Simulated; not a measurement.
# Formation energy and levels of the substitutional impurity B_Si in Si3N4 (P6_3/m), part 2 of 2

Charge states of B_Si in Si3N4 (P6_3/m), set against the band edges. Model: a cell of 126 host atoms with 1 Si taken out and 1 B put in.

Place-levels on PBEsol runs: charge-transition levels and formation energies with image-charge correction and potential alignment at the atomic sites; PAW set soft_1.

So far. Step 3 (Placing the levels, PBEsol): The host's formation energy from the elements is -1.218 eV per atom; it sets how far the chemical potentials can move.

## Step 3: Placing the levels, PBEsol (continued)

Limit set by the element alone; other compounds of these elements are not counted. Chemical potentials from the elements' reference states: N 0.00 eV, Si -2.84 eV, B 0.00 eV. Formation energies (N-rich), with the Fermi level at the valence top and at the conduction bottom (gap 4.19 eV):

| charge | at valence top (eV) | at conduction bottom (eV) | correction included (eV) |
| --- | --- | --- | --- |
| +1 | -0.06 | 4.12 | -0.18 |
| 0 | -0.06 | -0.06 | 0.00 |
| −1 | 0.12 | -4.06 | 0.28 |

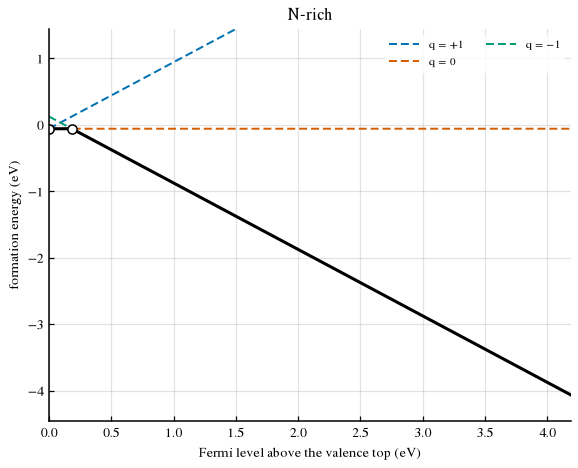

Formation energy against Fermi level; the thick line follows the lowest charge state and circles mark the transition levels.

Limit set by the element alone; other compounds of these elements are not counted. Chemical potentials from the elements' reference states: Si 0.00 eV, N -2.13 eV, B 0.00 eV. Formation energy by charge state (Si-rich; gap 4.19 eV):

```csv
charge,at valence top (eV),at conduction bottom (eV),correction included (eV)
+1,2.78,6.97,-0.18
0,2.78,2.78,0.00
−1,2.96,-1.22,0.28
```

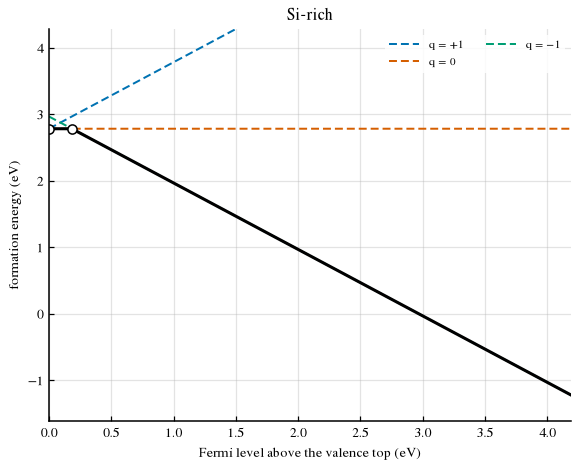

Formation energy against Fermi level; the thick line follows the lowest charge state and circles mark the transition levels.

Charge transition levels, in eV, zero at the valence-band top of the host:

```csv
,conduction bottom,valence top
B_Si,4.19,0.00
```

|  | level | energy (eV) |
| --- | --- | --- |
| B_Si | (+1/0) | 0.00 |
| B_Si | (0/−1) | 0.18 |

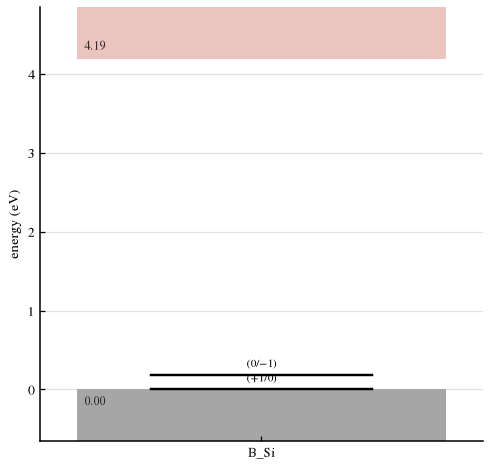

Charge transition levels. Shaded: valence and conduction bands.

## Step 4: The same at the relaxations' own k-points

The relaxations' own energies give the levels at their sampling, for comparison.

levels.relax_mesh.yaml

```yaml
host:
  run: host.relax.run
  levels_from: { run: edges.relax.run }
states: [qm1.relax.run, q0_M1.relax.run, qp1.relax.run, qp1_M2.relax.run]
chemical_potentials:
  Si:
    energy: -621.49341
    dataset: <sha256 of the dataset>
  B:
    energy: -152.669504
    dataset: <sha256 of the dataset>
```

Command:

```sh
dft place-levels levels.relax_mesh.yaml -- --threads 8 --pin off --max-ram 22609MiB
```

The program printed:

```text
[...]
(0/-1) 0.143 eV above the valence edge, 4.043 eV under the conduction edge
formation energy of charge +1: +2.821 eV with the Fermi level at the valence edge
formation energy of charge 0: +2.821 eV with the Fermi level at the valence edge
formation energy of charge -1: +2.964 eV with the Fermi level at the valence edge
  edges by pbesol of host.levels_from (edges.relax.run), its mesh sampled to repeats of 26.19 Å (the valence edge +0.231 eV and the conduction edge -0.359 eV from those of the host's own run), gap 4.186 eV; the host is sampled to repeats of 15.83 Å
[... the lines on each state left out ...]
```

Elapsed: 0.19 s, on 8 threads of Arm Neoverse V2, shared host.

Levels between neighbouring charges, in eV above the valence top:

```
                        gap (eV)  (+1/0)  (0/−1)
one point at (¼, ¼, ¼)      4.19    0.00    0.14
  a 2×2×2 shifted mesh      4.19    0.00    0.18
```

Going from one point at (¼, ¼, ¼) to a 2×2×2 shifted mesh moves the levels that carry no band-filling term by up to 0.04 eV and formation energies against the elements by up to 0.04 eV; band-filling terms, which differ between samplings, are in these energies.

## Step 5: Summary of results

```
gap of the host                                                          : 4.19 eV (PBEsol)
level (plus 1/0)                                                         : 0.00 eV above the valence top (-0.20 eV above the valence top without the band-filling term)
level (0/minus 1)                                                        : 0.18 eV above the valence top
lowest of the charges placed, just above the valence top (0.02 eV)       : 0
lowest of the charges placed, just below the conduction bottom (0.02 eV) : −1
lowest formation energy at mid-gap of the charges run, N-rich            : -1.97 eV
lowest formation energy at mid-gap of the charges run, Si-rich           : 0.87 eV
```

In words: Of the charges placed (−1, 0 and +1), the lowest changes at 0.18 eV (0/−1) above the valence top, in a gap of 4.19 eV. (0/−1) lies nearer to a band edge than the share of the finite-size correction in it (0.28 eV), and that correction holds for a localised charge alone. Charges below −1 were not placed, so these runs say nothing of levels that involve them. States placed: +1 at 0 μB and 2 μB; 0 at 1 μB; −1 at 0 μB. Other spin states or structures, where not listed, weren't placed. The program finds carriers beyond a band edge of the host and adds a band-filling term at charge +1 (-0.20 eV); steps to such a charge show no bound level, and a defect level inside a band would be read the same way. B is taken at its element; compounds, which aren't counted here, bound the chemical potentials and would shift these formation energies. The lowest formation energy (N-rich) is negative across the gap, so the defect would form by itself: these chemical potentials lie beyond what competing compounds allow, or the host is unstable against it. Going from one point at (¼, ¼, ¼) to a 2×2×2 shifted mesh moves the levels that carry no band-filling term by up to 0.04 eV and formation energies against the elements by up to 0.04 eV; band-filling terms, which differ between samplings, are in these energies. The program doubts the alignment of potentials for at least one state, a sign that the cell is small. Limits: the images are only 8.7 Å apart; PBEsol makes the gap too small and tends to spread out bound carriers; where a gas molecule sets a chemical potential or the host's formation energy, its binding is uncorrected; force components of up to 0.24 eV/Å remain in a run at the final settings.

[Logs are printed without paths, hosts, clocks, repeated set-up lines and the standing remarks that a program may print on its own settings, such as how far it seeks lower states.]

[Hosts, paths, dates, database ids (printed as entryN), source tags and the programs' standing remarks are cut or masked in the printed files.]

[Where a table of states has a column of steps, it counts the stored structures, which are thinned; the runs took as many ionic steps or more.]

[A defect's name tells the site on which it was built; relaxed atoms can leave that site.]

[For some hosts the program warned that the k-mesh of the response run may be too coarse for force constants and the static dielectric constant; such warnings are not shown here.]
